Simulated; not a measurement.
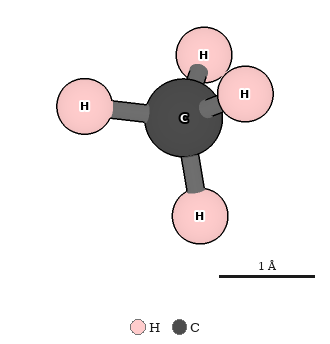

*The structure as given in the input (ball-and-stick view, seen at a tilt).*

Bond lengths as drawn: C–H 1.09 Å.

## Single-point calculation, with input and output: CH4

- system: CH4
- method: RKS r2SCAN0-D4/def2-TZVPP

The geometry comes from this level: PBE0-D4/def2-TZVP.

### Input file
```yaml
crystal:
  periodic: [false, false, false]
  atoms:
    - {symbol: H, position_ang: [0.939245, -0.045639, 0.565940]}
    - {symbol: C, position_ang: [0.630390, -0.875311, 1.201328]}
    - {symbol: H, position_ang: [1.358811, -1.682145, 1.124714]}
    - {symbol: H, position_ang: [-0.346162, -1.235803, 0.879105]}
    - {symbol: H, position_ang: [0.569754, -0.537637, 2.235616]}
basis:
  gaussian: {orbitals: def2-TZVPP}
hamiltonian: {xc: {name: r2SCAN0}, dispersion: d4}
```

Run as:
```bash
dft run in.yaml --threads 2 --pin off --events-out ev --progress --plain --max-ram 4352MiB
```

### Output
```
Functional definition: r2SCAN0
  name "r2SCAN0"
  cite "Bursch, Neugebauer, Ehlert & Grimme, J. Chem. Phys. 156, 134105 (2022) doi:10.1063/5.0086040"
  cite "Furness, Kaplan, Ning, Perdew & Sun, J. Phys. Chem. Lett. 11, 8208 (2020) doi:10.1021/acs.jpclett.0c02405"
  cite "Furness, Kaplan, Ning, Perdew & Sun, J. Phys. Chem. Lett. 11, 9248 (2020) doi:10.1021/acs.jpclett.0c03077"
  parent r2scan
  parameter a = 0.25
  parameter k0 = 0.174
  parameter k1 = 0.065
  parameter a1 = 4.9479
  exchange = (1 - a)*r2scan_x(k0 = k0, k1 = k1, a1 = a1) + a*exact_x
  correlation = r2scan_c
416 factors; their error is unknown
mean field evaluation 1: about -1097.9770 eV, gradient 4.3e1 eV
mean field evaluation 2: about -1098.2567 eV, gradient 3.9e1 eV
mean field evaluation 4: about -1102.0208 eV, gradient 9.6e-2 eV
mean field evaluation 8: about -1102.0158 eV, gradient 1.4e-3 eV
mean field -1102.01581353 eV, -40.4983341742 hartree, gradient 4.8e-5 eV, S^2 0.000000; 0 other end points of the search recorded, 0 dependent functions left out
reference -1102.01581997 eV, -40.4983344106 hartree; 5, 5 occupied and 82, 82 virtual orbitals, 416 factors
Total energy: -1102.02209492 eV, -40.4985650111 hartree
```

### Key numbers

| quantity | value |
| --- | --- |
| outcome | converged |
| total energy | −1102.0221 eV |
| mean-field energy | −1102.0158 eV |
| dispersion energy | −0.0063 eV |
| SCF solution under orbital rotations | stable |
| hardware | 2 threads of Arm Neoverse N1, 23 GiB of memory available, shared host |
| wall time | 1.2 s (CPU time 1.9 s) |
| peak memory | 0.43 GiB |
